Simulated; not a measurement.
# Sn vacancy in BaSnF₆: how the atoms around it move

A Sn vacancy in BaSnF₆, a crystal with space group R3̄: neutral, in a supercell of 63 atoms whose total spin moment was set to 2 μB. The atoms were relaxed with PBEsol.

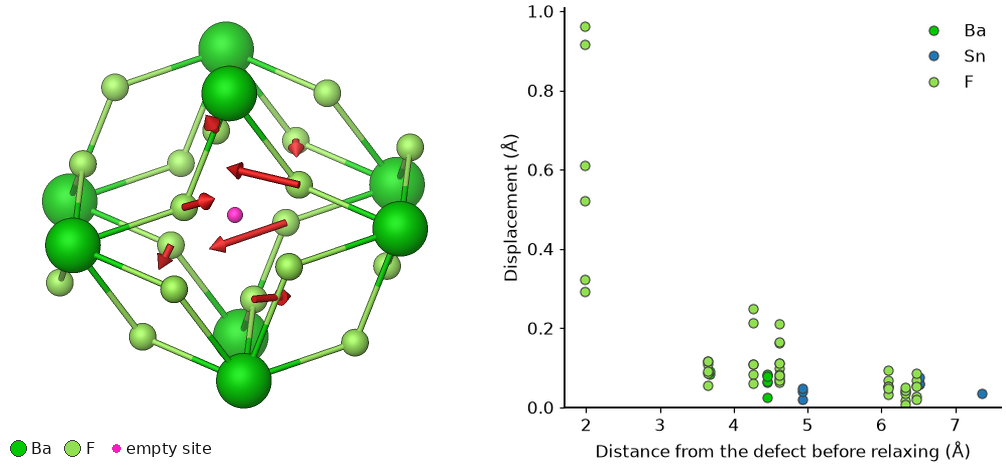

Left: the surroundings of the defect before relaxing, with arrows 2 times as long as the displacements. Right: how far each atom moves.

The nearest neighbours of the empty site are six F. Some of them move toward it and others away: F from 1.98 Å to 1.36–2.22 Å. Most of their motion is sideways: the closest two of them approach each other from 2.69 to 1.92 Å. The largest displacement is 0.96 Å; beyond 4.9 Å, half the shortest distance between a defect and its periodic image, no atom moves by more than 0.10 Å.

The run (relaxation of atoms, PBEsol, spin-polarised, Ba8Sn7F48, 63 atoms, k-mesh 1×1×1, cutoff 420 eV) took 10 min on 4 threads of Arm Neoverse V2, shared host.
